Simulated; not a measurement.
**The valence band of Cu3N as photoemission sees it**

Wanted: projected DOS of Cu3N, weighted into photoemission and X-ray emission spectra, at several levels of theory.

Calculated with an electronic-structure code; DFT, PBEsol, plane-wave PAW, default files, scalar-relativistic, in the first sound run; inputs show where later runs differ.

The database entry behind the starting cell differs from later determinations by our own check (0.1 to 0.3 % short, probably kX units), so it need not match the best structure at ambient conditions.

### Step 1. The structure

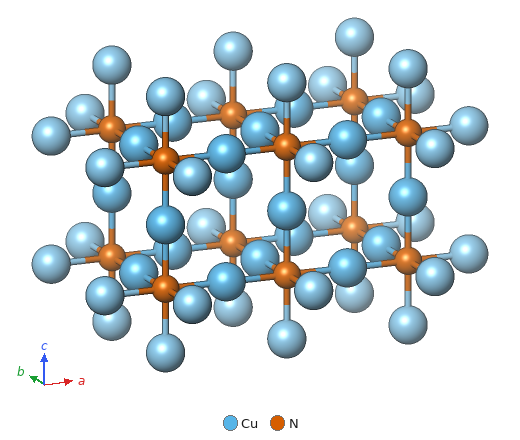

The cell as given, slightly off an axis (copper blue, nitrogen orange). 2×1×1 cells are drawn. Some periodic images of atoms are drawn too.

### Step 2. Self-consistent run, DOS and bands

The base run gives the projected DOS, from which the spectra are built. The DOS is taken on a denser mesh than the density.

Input file input.yaml:

```yaml
crystal:
  lattice:
    - [3.807, 0.0, 0.0]
    - [0.0, 3.807, 0.0]
    - [0.0, 0.0, 3.807]
  atoms:
    - { symbol: Cu, position: [0.0, 0.0, 0.5], spin: 0.6 }
    - { symbol: Cu, position: [0.0, 0.5, 0.0], spin: -0.6 }
    - { symbol: Cu, position: [0.5, 0.0, 0.0], spin: 0.6 }
    - { symbol: "N", position: [0.0, 0.0, 0.0] }
magnetization:
  spin_polarized: true
kpoints:
  mp_grid: { grid: [8, 8, 8] }
  band_path:
    path:
      - [[0.0, 0.0, 0.0], [0.0, 0.5, 0.0], [0.5, 0.5, 0.0], [0.0, 0.0, 0.0], [0.5, 0.5, 0.5], [0.0, 0.5, 0.0]]
      - [[0.5, 0.5, 0.5], [0.5, 0.5, 0.0]]
    npoints: 15
scf:
  occupations: { method: fermi_dirac, width: 0.02 }
  n_extra_bands: 12
hamiltonian:
  xc: pbesol
  pseudopotentials: { kind: paw }
output:
  forces: true
  stress: true
  dos:
    projected: true
    de: 0.05
    e_range: [-30, 12]
    nscf_kmesh: { grid: [12, 12, 12] }
  fatbands: true
```

Command:

```sh
> dft run input.yaml --threads 2 --pin off --max-ram 4096MiB --backend cpu --events-out ev --progress --plain --runs-dir out
```

Numbers of over 12 decimals in the logs are rounded to 6 here.

What it wrote:

```text
scf.n_extra_bands = 12 over 31 filled bands (N_el = 62.0): the run solves 43 bands
Engine: dft, aarch64-unknown-linux-gnu
Pseudopotentials: kind: paw
Pseudopotential: Cu, paw, valence charge 19, recommended cutoff 420 eV (normal), Cu.paw
Pseudopotential: N, paw, valence charge 5, recommended cutoff 420 eV (normal), N.paw
Functional definition: PBEsol
  exchange = pbesol_x
  correlation = pbesol_c
Crystal: 4 atoms, lattice volume = 55.176 Å³
Basis set: ecut = 420 eV, 1045 PW (Γ), exchange–correlation on 54×54×54 points (8 copies of the dense FFT grid, shifted against one another)
Bands: 43, of which v1, the nominal top of the filled ones, is band 31 counted from 1 (30 counted from 0)
Symmetry: 16 space group operations
Space group: P4/mmm (ITA 123), of the structure as read, at distance tolerance 3.8e-5 Å
Magnetic group: BNS 123.339 (UNI 999), of the structure as read, at distance tolerance 3.8e-5 Å
k-points: 75 of 512
Non-local potential: Cu, projectors of the file, l = 0: 3, l = 1: 2, l = 2: 3, l = 3: 1
Non-local potential: N, projectors of the file, l = 0: 2, l = 1: 2, l = 2: 1
PAW form: soft (Blöchl's): semilocal exchange-correlation on the pseudo side does not see the compensation charge
PAW frozen core: Cu, regenerated for the run's functional, and the local potential with it (the file was generated under x = pbe(κ = 0.804, μ = 0.219515), c = pbe(β = 0.066725))
PAW frozen core: N, regenerated for the run's functional, and the local potential with it (the file was generated under x = pbe(κ = 0.804, μ = 0.219515), c = pbe(β = 0.066725))
PAW one-centre angular grid: Cu, 590 points (default); XC on 64 Gauss nodes
PAW one-centre angular grid: N, 110 points (default); XC on 64 Gauss nodes
Initial density: superposition of atomic densities (chi_scale 0.1, normalization cell, long waves kept (reshape's long-wave potential 0.01 eV rms))
Starting moments: Σ|m| = 1.8 μB on 3 of 4 sites
Initial wavefunctions: pseudopotential atomic-orbital guess
Functional: x = pbesol(κ = 0.804, μ = 0.123457), c = pbesol(β = 0.046)
SCF iter   1: F=—  HF=-20144.336124 eV  |F-HF|=—  |Δ(HF+E_count)|=         —  Δρ=9.42e-2 (↑9.42e-2 ↓6.93e-2)  dr2=5.99e0  dr2_m=1.57e0  M=0.038 μB ∫|m|=0.348 μB  β_m=0.30  ethr=3.10e-3  ⟨swp⟩=5.4  Hψ=23668  notcnv=0  defer=12
preconditioner: auto → Resta (q_TF=auto, 2.782 Å⁻¹)  ε∞=6.9  [insulator: Δε(μ)=0.049 eV  Ē_g=12.655 eV  σ=0.020 eV  W_gap=0.54  n_scr=18 (ndim 8)  ℏωp=30.8 eV  f_vac=0.126  D(μ)=0.38/eV (n_scr^D=0)  ε∞_Penn≈6.9]
spin=Collinear: Resta preconditioning applied to the charge; magnetization (m = ρ↑ − ρ↓) channel mixes plain (no charge-response kernel on spin).
SCF iter   2: F=—  HF=-20143.707434 eV  |F-HF|=—  |Δ(HF+E_count)|=   6.29e-1  Δρ=4.69e-2 (↑4.69e-2 ↓4.68e-2)  dr2=3.14e-1  dr2_m=9.97e-1  M=0.001 μB ∫|m|=0.223 μB  β_m=0.30  ethr=3.10e-3  ⟨swp⟩=2.5  Hψ=11148  notcnv=0  defer=756
SCF iter   3: F=—  HF=-20143.662795 eV  |F-HF|=—  |Δ(HF+E_count)|=   4.46e-2  Δρ=3.87e-2 (↑3.87e-2 ↓3.25e-2)  dr2=3.44e-1  dr2_m=5.39e-1  M=0.009 μB ∫|m|=0.182 μB  β_m=0.30  ethr=5.06e-4  ⟨swp⟩=2.0  Hψ=10568  notcnv=0  defer=758
SCF iter   4: F=—  HF=-20143.623608 eV  |F-HF|=—  |Δ(HF+E_count)|=   3.92e-2  Δρ=2.62e-2 (↑2.62e-2 ↓2.45e-2)  dr2=5.43e-2  dr2_m=3.05e-1  M=0.004 μB ∫|m|=0.139 μB  β_m=0.30  ethr=5.06e-4  ⟨swp⟩=2.0  Hψ=7747  notcnv=0  defer=758
SCF iter   5: F=—  HF=-20143.619895 eV  |F-HF|=—  |Δ(HF+E_count)|=   3.71e-3  Δρ=1.95e-2 (↑1.80e-2 ↓1.95e-2)  dr2=1.00e-2  dr2_m=1.73e-1  M=0.000 μB ∫|m|=0.105 μB  β_m=0.30  ethr=8.76e-5  ⟨swp⟩=2.0  Hψ=11530  notcnv=0  defer=758
SCF iter   6: F=—  HF=-20143.631656 eV  |F-HF|=—  |Δ(HF+E_count)|=   1.18e-2  Δρ=1.47e-2 (↑1.32e-2 ↓1.47e-2)  dr2=5.52e-3  dr2_m=9.65e-2  M=0.000 μB ∫|m|=0.082 μB  β_m=0.30  ethr=1.62e-5  ⟨swp⟩=2.2  Hψ=7352  notcnv=0  defer=758
Mixer restart at iter 6: flushing history
spin-set hold released at iteration 6 (site moments contracting): the magnetisation degrees of freedom join the quasi-Newton model from the next iteration; the mixer history was flushed
SCF iter   7: F=—  HF=-20143.638455 eV  |F-HF|=—  |Δ(HF+E_count)|=   6.80e-3  Δρ=1.08e-2 (↑1.01e-2 ↓1.08e-2)  dr2=2.23e-3  dr2_m=5.40e-2  M=0.000 μB ∫|m|=0.064 μB  β_m=0.65  ethr=8.90e-6  ⟨swp⟩=2.3  Hψ=7449  notcnv=0  defer=758
SCF iter   8: F=—  HF=-20143.648060 eV  |F-HF|=—  |Δ(HF+E_count)|=   9.60e-3  Δρ=2.50e-3 (↑2.23e-3 ↓2.50e-3)  dr2=7.39e-3  dr2_m=5.10e-5  M=-0.000 μB ∫|m|=0.007 μB  β_m=0.48  ethr=3.59e-6  ⟨swp⟩=2.0  Hψ=11229  notcnv=0  defer=758
SCF iter   9: F=—  HF=-20143.646048 eV  |F-HF|=—  |Δ(HF+E_count)|=   2.01e-3  Δρ=3.01e-4 (↑3.01e-4 ↓2.51e-4)  dr2=4.59e-5  dr2_m=2.00e-5  M=-0.000 μB ∫|m|=0.006 μB  β_m=0.66  ethr=3.59e-6  ⟨swp⟩=2.0  Hψ=11234  notcnv=0  defer=758
SCF iter  10: F=—  HF=-20143.646148 eV  |F-HF|=—  |Δ(HF+E_count)|=   9.98e-5  Δρ=2.88e-4 (↑2.44e-4 ↓2.88e-4)  dr2=6.43e-5  dr2_m=4.88e-6  M=-0.000 μB ∫|m|=0.003 μB  β_m=0.83  ethr=7.41e-8  ⟨swp⟩=2.0  Hψ=10372  notcnv=0  defer=758
SCF iter  11: F=—  HF=-20143.646479 eV  |F-HF|=—  |Δ(HF+E_count)|=   3.31e-4  Δρ=4.51e-4 (↑4.51e-4 ↓3.54e-4)  dr2=2.20e-4  dr2_m=1.49e-6  M=-0.000 μB ∫|m|=0.001 μB  β_m=0.83  ethr=7.41e-8  ⟨swp⟩=2.0  Hψ=10481  notcnv=0  defer=758
SCF iter  12: F=—  HF=-20143.646446 eV  |F-HF|=—  |Δ(HF+E_count)|=   3.34e-5  Δρ=1.76e-4 (↑1.76e-4 ↓1.76e-4)  dr2=4.13e-5  dr2_m=1.54e-7  M=-0.000 μB ∫|m|=0.000 μB  β_m=0.79  ethr=7.41e-8  ⟨swp⟩=2.0  Hψ=10118  notcnv=0  defer=758
SCF iter  13: F=—  HF=-20143.646438 eV  |F-HF|=—  |Δ(HF+E_count)|=   8.36e-6  Δρ=2.08e-5 (↑1.59e-5 ↓2.08e-5)  dr2=5.19e-7  dr2_m=1.84e-8  M=-0.000 μB ∫|m|=0.000 μB  β_m=0.90  ethr=6.67e-8  ⟨swp⟩=2.0  Hψ=7562  notcnv=0  defer=758
SCF iter  14: F=—  HF=-20143.646438 eV  |F-HF|=—  |Δ(HF+E_count)|=   6.80e-8  Δρ=4.11e-6 (↑4.11e-6 ↓3.66e-6)  dr2=4.51e-8  dr2_m=3.20e-10  M=-0.000 μB ∫|m|=0.000 μB  β_m=0.95  ethr=1.61e-10  ⟨swp⟩=8.1  Hψ=30245  notcnv=0
SCF iter  15: F=—  HF=-20143.646438 eV  |F-HF|=—  |Δ(HF+E_count)|=   2.24e-8  Δρ=2.56e-6 (↑2.55e-6 ↓2.56e-6)  dr2=1.61e-8  dr2_m=2.12e-10  M=0.000 μB ∫|m|=0.000 μB  β_m=0.82  ethr=7.27e-11  ⟨swp⟩=3.1  Hψ=14664  notcnv=0
SCF iter  16: F=—  HF=-20143.646438 eV  |F-HF|=—  |Δ(HF+E_count)|=   1.39e-9  Δρ=7.72e-7 (↑7.72e-7 ↓6.24e-7)  dr2=9.02e-10  dr2_m=8.51e-11  M=0.000 μB ∫|m|=0.000 μB  β_m=0.89  ethr=2.59e-11  ⟨swp⟩=3.0  Hψ=14527  notcnv=0
SCF iter  17: F=-20143.646438 eV  HF=-20143.646438 eV  |F-HF|=2.18e-11  |Δ(HF+E_count)|=  6.62e-10  Δρ=1.56e-7 (↑1.56e-7 ↓1.18e-7)  dr2=2.61e-11  dr2_m=4.88e-12  M=0.000 μB ∫|m|=0.000 μB  ethr=1.46e-12  ⟨swp⟩=2.1  Hψ=11608  notcnv=0
SCF 1 converged in 17 iterations: F = -20143.646438 eV  dr2 = 2.61e-11
  greatest PAW one-centre occupation: 1.000 electrons in one spin orbital (limit 2), on the Cu atom at site 1 (counted from 0), in its partial waves of l = 0
WARN: the starting moments were not kept: the SCF closed with an absolute magnetisation of 1.9e-6 μB, where they sum to 1.8 μB in size (3 sites). That is at most 0.1 of that sum. Measured as dr2_m measures the in/out step, that magnetisation stands 1.0e-12 eV from none, at or under the dr2_threshold of 1.0e-7 eV: it is no larger than a step whose dr2_m would equal this threshold. The system may hold no moment; this S [...]
NSCF: frozen V_eff on 92 k-points
NSCF: frozen V_eff on 196 k-points
SCF converged after 17 iterations
Magnetization: 0.0000 μB (31.0000 up, 31.0000 down)
Absolute magnetization: 0.0000 μB (∫|ρ↑−ρ↓|, with the PAW one-centre terms)
Spin contamination: 0.0000 ħ² per cell (⟨S²⟩ above its minimum at these occupations)
Per-site moments (μB) at R_I (Å): [(-2.986842371870084e-7, 0.78519375), (-6.385577852967665e-8, 0.78519375), (-2.9868423725460094e-7, 0.78519375), (-2.76906476356369e-7, 0.78519375)]
Free energy (F): -20143.646438 eV
Harris-Foulkes:  -20143.646438 eV  (|F-HF|=2.18e-11)
Internal energy: -20143.646339 eV  (E = F + TS)
E sigma→0 (E₀):  -20143.646388 eV
Entropy (-TS):   -0.000098 eV (-0.025 meV/atom)
Fermi energy:    11.169866 eV
--- Per-component energies (eV) ---
  E_band       = -1391.248359
  E_kinetic    = 1027.576623
  E_local      = -15421.265046  (includes V_loc(G=0)·N_el)
  E_nonlocal   = 1231.974938
  E_hartree    = 6784.722622
  E_xc         = -322.578128
  E_vxc        = -416.885211  (∫ρ·V_xc dr)
  E_paw        = -5009.663301  (= ΣΔE_a)
  E_vpaw       = -1382.095447  (= ΣTr[D̂ρ^β])
  E_aug_tail   = 0.000906  (compensation charges beyond the density's cutoff)
  E_ewald      = -8435.061658
  E_core_change = 0.646705  (= ΣΔE_core)
  E_smearing   = -0.000098  (= −TS)
  E_closure    = 0.000000  (closes the sum)
  Σ components = -20143.646438   (vs F -20143.646438, Δ=0.00e0)
--- Forces (eV/Å), atoms counted from 1 ---
  atom   1  Cu     0.00000000     0.00000000     0.00000000
  atom   2  Cu     0.00000000     0.00000000    -0.00000000
  atom   3  Cu     0.00000000     0.00000000     0.00000000
  atom   4  N      0.00000000     0.00000000     0.00000000
  max |Σ_I F_I| component: 8.64e-29 eV/Å
--- Stress (GPa, compression-positive) ---
       -4.068421       0.000000       0.000000
        0.000000      -4.068418       0.000000
        0.000000       0.000000      -4.068421
  P = ⅓ Tr σ = -4.0684 GPa (-40.684 kbar)
--- Band table (eV; the first three rows and the last of 150) ---
  k-point 0 ↑: bands = [... 27 lower, 9.2887, 9.2887, 9.2887, 9.3388, 12.1072, 16.3429, 16.3429, 17.6437, ... 8 higher]
  k-point 1 ↑: bands = [... 27 lower, 9.2888, 9.2994, 9.3314, 9.3314, 12.2820, 15.6273, 16.4368, 17.7187, ... 8 higher]
  k-point 2 ↑: bands = [... 27 lower, 9.1865, 9.2890, 9.4566, 9.4566, 12.5983, 14.8022, 16.7311, 17.9140, ... 8 higher]
  k-point 74 ↓: bands = [... 27 lower, 9.2507, 11.1080, 11.1080, 11.1080, 11.8235, 11.8235, 11.8235, 17.1683, ... 8 higher]
```

Wall time 40 s (2 threads of Arm Neoverse V2, shared host); peak memory 0.6 GiB; 80 s of CPU time.

This step gave:

```yaml
free_energy: -20143.6464 eV
fermi_energy: 11.17 eV
gap_by_band_count: 0.1236 eV
symmetry_operations: 16
pressure: -4.068 GPa
zero_of_energy: Fermi level
share_of_occupied_states_in_no_projected_shell: 0.0087 of the occupied states in the window
dos_at_the_fermi_level: 0.0057 states/eV/cell
```

The electronic bands at the labelled points (eV, zero at the Fermi level; # counts the bands kept):

```csv
point,up #16,up #17,up #18,up #19,down #16,down #17,down #18,down #19
Γ,-1.88,-1.88,-1.83,0.94,-1.88,-1.88,-1.83,0.94
X,-1.88,-1.48,-1.48,1.48,-1.88,-1.48,-1.48,1.48
M,-1.14,-1.14,-0.76,0.06,-1.14,-1.14,-0.76,0.06
Γ,-1.88,-1.88,-1.83,0.94,-1.88,-1.88,-1.83,0.94
R,-0.06,-0.06,-0.06,0.65,-0.06,-0.06,-0.06,0.65
X,-1.88,-1.48,-1.48,1.48,-1.88,-1.48,-1.48,1.48
jump to R,-0.06,-0.06,-0.06,0.65,-0.06,-0.06,-0.06,0.65
M,-1.14,-1.14,-0.76,0.06,-1.14,-1.14,-0.76,0.06
```

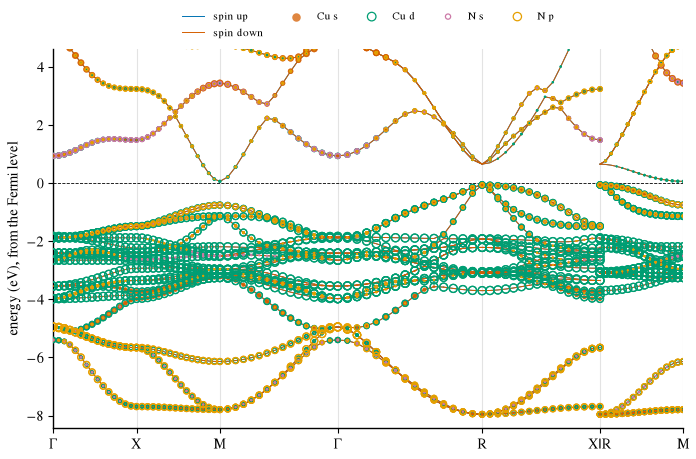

Electronic bands along the path; the two colours are the two spins; dots are coloured as in the legend, and their area grows with the weight.

The DOS has structure finer than the step of the table below, so its rows give means over 2.5 eV, whole bins alone (the curve runs from -18.4 to 12.0 eV). Peaks (eV: height): total -3.33: 21.7, -2.62: 18.1, -2.33: 20.2, -1.23: 5.66; Cu 3d -3.33: 20.6, -2.62: 17.5, -2.33: 19.7, -1.23: 3.96; N 2p -7.72: 3.01, -6.12: 1.67, -1.23: 0.941, 3.17: 0.457; Cu 4s -7.72: 0.932, -3.52: 0.865, 4.47: 0.858, 7.08: 1.10; Cu 4p* 7.08: 2.52, 7.47: 1.59, 8.47: 1.69, 10.18: 1.72.

* holds the states left over by the projection beside any projected weight of its own. DOS against E, zero at the Fermi level; means over each step; values in states/eV/cell:

```csv
E (eV),total,Cu 3d,N 2p,Cu 4s,Cu 4p*,N 2s
-15.0,0.309,0.0192,6.7e-5,0.0373,0.00135,0.249
-12.5,0,0,0,0,0,0
-10.0,0,0,0,0,0,0
-7.5,1.68,0.494,0.942,0.211,0.0135,0.0185
-5.0,1.33,0.640,0.479,0.182,0.0194,0.00677
-2.5,10.4,9.78,0.190,0.307,0.0824,0.0146
0.0,1.16,0.673,0.227,0.120,0.139,0.00568
2.5,1.58,0.234,0.231,0.382,0.591,0.139
5.0,1.22,0.0515,0.130,0.475,0.552,0.0172
7.5,1.92,0.0293,0.119,0.477,1.29,0.00305
10.0,1.16,0.00383,0.00950,0.0338,1.11,9.7e-4
```

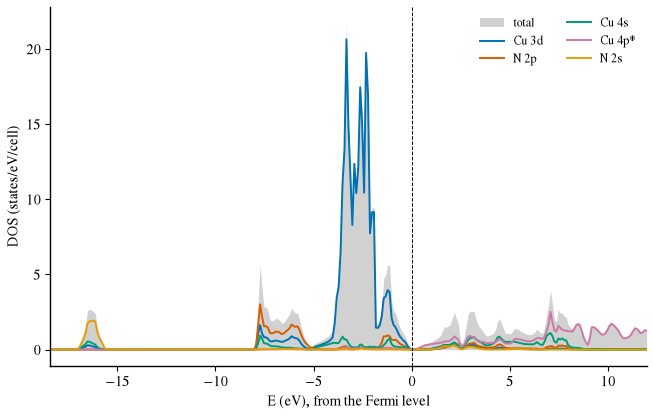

DOS, plotted against E.

Sums over each group's atoms; a table of it gives point samples, which can step over narrow peaks. The DOS of the group by E, zero at the Fermi level; values in states/eV:

```csv
E (eV),Cu1: Cu 3d,N4: N 2p,Cu1: Cu 4s,N4: N 2s
-10.0,0,0,0,0
-7.5,0.878,1.73,0.502,0.0242
-5.0,0.120,0.129,0.0804,0.00116
-2.5,15.8,0.135,0.260,0.0533
0.0,0.0249,0.0102,0.00772,5.4e-6
2.5,0.151,0.167,0.157,0.0694
5.0,0.0365,0.0856,0.515,0.0186
7.5,0.0555,0.224,0.643,0.00152
10.0,0.00481,0.0107,0.0362,0.00138
```

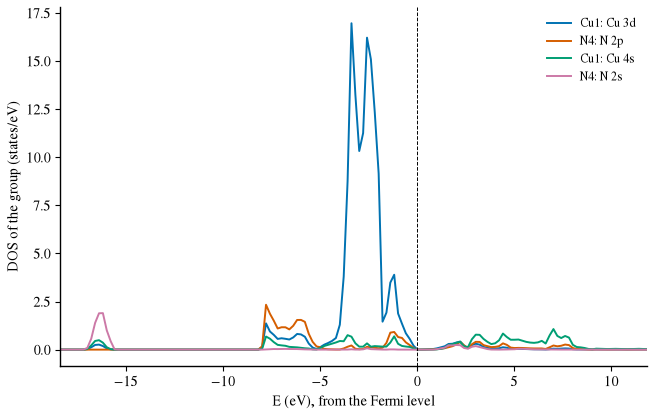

DOS of the group, plotted against E.

This run's widths, added to any smearing of the DOS itself: Gaussian 0.45 eV, Lorentzian 0.1 eV. Table of intensity by binding energy, zero at the Fermi level; values in % of the maximum within 13 eV:

```csv
binding energy (eV),60 eV,1253.6 eV,1486.7 eV,5414.7 eV
0,1.73,1.55,1.57,2.28
2,60.7,60.6,60.6,61.6
4,17.1,17.7,18.0,26.0
6,11.6,6.08,6.15,8.27
8,5.85,3.47,3.58,7.39
10,0.117,0.0941,0.0956,0.142
12,0.0606,0.0548,0.0562,0.0908
14,0.0528,0.0575,0.0615,0.145
16,4.06,6.05,6.90,23.6
18,0.0559,0.0728,0.0808,0.246
```

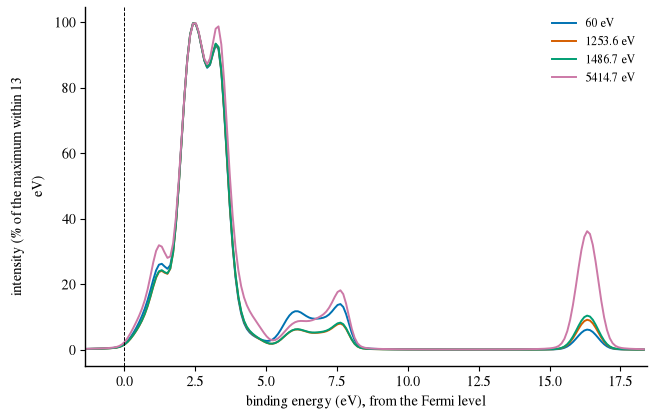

Intensity, plotted against binding energy.

Maxima picked by a test of local sharpness, so broad peaks and shoulders can be missing; peaks within 0.45 eV of a curve's cut are left out. Valence peaks, by row:

```csv
photon energy (eV),binding energy (eV),height (% of the maximum within 13 eV),main shell,its share (%)
60,16.35,6.174,N 2s,75.01
60,7.6,14.01,N 2p,52.05
60,6.05,11.8,N 2p,52.61
60,3.25,93.3,Cu 3d,99.34
60,2.45,100,Cu 3d,99.34
60,1.3,26.34,Cu 3d,87.7
1254,16.35,9.177,N 2s,76.01
1254,7.6,8.014,Cu 3d,81.93
1254,6.1,6.218,Cu 3d,88.59
1254,3.25,93.69,Cu 3d,98.94
1254,2.45,100,Cu 3d,99.36
1254,1.3,24.15,Cu 3d,95.67
1487,16.35,10.45,N 2s,76.72
1487,7.6,8.301,Cu 3d,78.97
1487,6.1,6.289,Cu 3d,87.44
1487,3.25,93.83,Cu 3d,98.63
1487,2.45,100,Cu 3d,99.19
1487,1.3,24.37,Cu 3d,94.66
5415,16.35,36.31,N 2s,71.62
5415,7.6,18.21,Cu 4s,61.94
5415,3.3,99.24,Cu 3d,87.9
5415,2.5,100,Cu 3d,93.97
5415,1.25,32.05,Cu 3d,67.63
```

The intensity has structure finer than the step of the table below, so its rows give means over 1 eV, whole bins alone (the curve runs from -18.4 to 1.38 eV). Peaks (eV: height): Cu L-alpha -2.5: 99.9; N K -7.6: 99.3, -6.0: 80.0, -1.2: 42.9.

Shapes are the site's partial DOS without matrix elements, which overweights lines from ligand s bands. Table of intensity by emission energy less the core level's binding energy, zero at the Fermi level; means over each step; values in % of the unpolarised maximum:

```csv
emission energy less the core level's binding energy (eV),Cu L-alpha,N K
-17,0.719,0.0454
-16,0.904,0.0640
-15,0.265,0.0611
-14,0.232,0.0786
-13,0.264,0.106
-12,0.326,0.151
-11,0.425,0.237
-10,0.604,0.437
-9,1.07,1.23
-8,4.33,43.6
-7,6.51,68.0
-6,6.99,68.5
-5,7.95,12.7
-4,35.9,3.50
-3,93.4,5.37
-2,68.2,10.3
-1,23.3,33.8
0,6.17,5.30
```

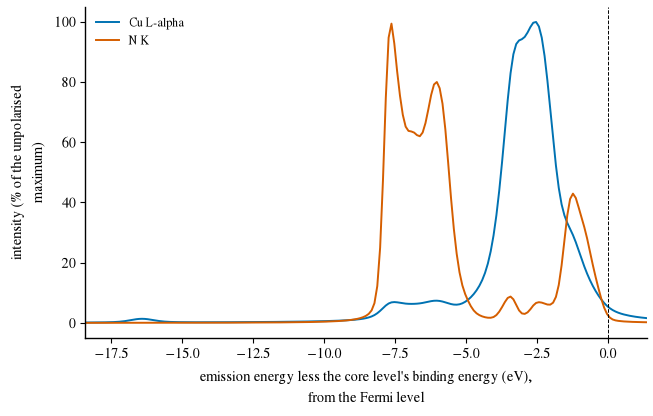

Intensity, plotted against emission energy less the core level's binding energy.

Recipe: projected DOS times atomic cross section and asymmetry factor (linear light, 54.7° from the polarisation), occupied states only, Fermi edge at 77 K, a Lorentzian width of 0.1 eV growing by 0 eV per eV of binding energy, and a resolution of 0.45 eV. Curves are cut 10 eV under the photon energy, above any shell that the free atom's threshold puts out of reach, or at the lower edge of the window: 18.4 eV at 60 eV, 18.4 eV at 1253.6 eV, 18.4 eV at 1486.7 eV and 18.4 eV at 5414.7 eV. A star in tables and legends marks shells that hold the states left over by the projection (0.9 % of the filled ones), a stand-in for orbitals that the files don't project on. Matrix elements of the solid and inelastic losses aren't modelled, nor non-dipole terms, which matter above 3 keV.

(Continued in part 2 of 3.)

[Logs are printed without paths, hosts, clocks, repeated set-up lines and the standing remarks that a program may print on its own settings, such as how far it seeks lower states.]

[Hosts, paths, dates, database ids (printed as entryN), source tags and the programs' standing remarks are cut or masked in the printed files.]

[Maps of the electrostatic potential energy from the program leave out the sawtooth potential of an applied field or a dipole correction, so their vacuum need not be flat; work functions include it.]

[Peak lists hold at most the 14 tallest peaks of each spectrum; further lines can be left out.]
